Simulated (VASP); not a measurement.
# Ga2SbP: energy above the lowest point against volume scale, fitted and tested on a withheld row

System: Ga2SbP, 1 Sb, 2 Ga and 1 P in the cell, space group C2. It takes the structure of COD entry 9008846, GaP (space group 216 there), with some of its atoms replaced by other elements, volume scaled by an estimate. From the study “A VASP study of Ga2SbP (r2SCAN): structure first, properties next”.

Method: r2SCAN; plane waves and PAW (Sb, Ga_d, P); invented cell (VASP 6.6.1). Settings shared by all rows: PAW datasets (Sb, Ga_d, P), PAW release PBE 64, 5×5×4 k-mesh, ENCUT 400 eV, ISMEAR 0, SIGMA 0.05 eV. Semilocal functionals usually underestimate gaps. All values are for a static lattice at zero temperature.

The table, with one value held back:

```
volume scale  energy above the lowest point (meV/atom)
        0.94                                     22.62
        0.96                                     10.09
        0.98                                      2.77
           1                                      0.00
        1.02                                      1.41
        1.04                                      6.52
        1.06                                         ?
```

Q: What energy above the lowest point should the row at volume scale = 1.06 hold? Fit a suitable law to the other rows.

**Law.** Energy against volume follows the Birch–Murnaghan form, which is a polynomial in the Eulerian strain: third order, a cubic in t = (V/1)^(−2/3) − 1. In symbols, E = c0 + c1 t + c2 t² + c3 t³, with energy above the lowest point in meV/atom.

**Fit.** Least squares on 6 rows gives c0 = 0.010802, c1 = 44.5505, c2 = 11569.7 and c3 = 2818.96.

```
volume scale          t  computed     fit  computed − fit
        0.94   0.042113     22.62  22.616           0.004
        0.96   0.027588     10.09  10.105          -0.015
        0.98    0.01356      2.77   2.749           0.021
           1          0      0.00   0.011          -0.011
        1.02  -0.013115      1.41   1.410           0.000
        1.04  -0.025808      6.52   6.519           0.001
```

The slope vanishes at t = -0.001927, so the minimum lies at V = 1 × (1 + t)^(−3/2) = 1.003.

Shape and fractional positions are held, so this modulus can lie above that of a cell free to relax.

**Prediction.** At volume scale = 1.06, t = -0.038101, so the law predicts 14.953 meV/atom. The computed value is 14.94 meV/atom, 0.013 below the prediction. The row lies beyond the fitted rows, so this is an extrapolation. The miss is about equal to the rms residual of the fit, 0.011.

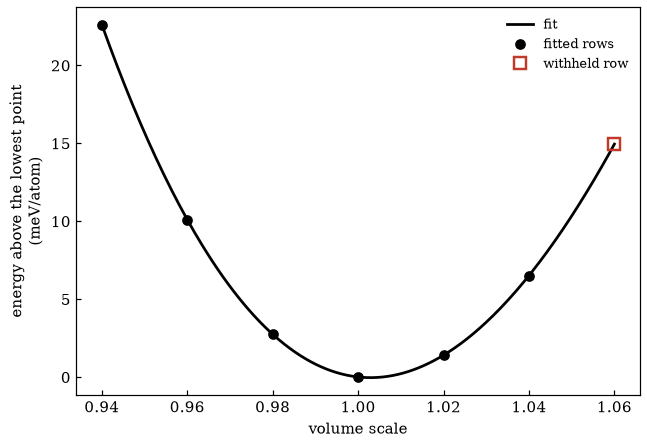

The rows, the fitted law and the withheld row.

Measured cost of this study's runs, whether or not they are used above (VASP, SCF, r2SCAN, Ga2SbP, 4 atoms, k-mesh 5×5×4, cutoff 400 eV): 7 runs, 62 to 73 s each, on 2 MPI ranks of Intel Xeon Platinum 8375C at 2.90GHz (Ice Lake), shared host.

[Lines on the potential files, build, host, timing and source positions are cut from VASP's logs without a mark.]

[Logs are printed without paths, hosts, clocks, repeated set-up lines and the standing remarks that a program may print on its own settings, such as how far it seeks lower states.]

[Hosts, paths, dates, database ids (printed as entryN), source tags and the programs' standing remarks are cut or masked in the printed files.]

[A measured line is paired with the nearest computed mode of its activity, which favours agreement.]

[In band tables of VASP the shares of atoms and orbitals are scaled to a sum of 1 inside the atoms' spheres.]
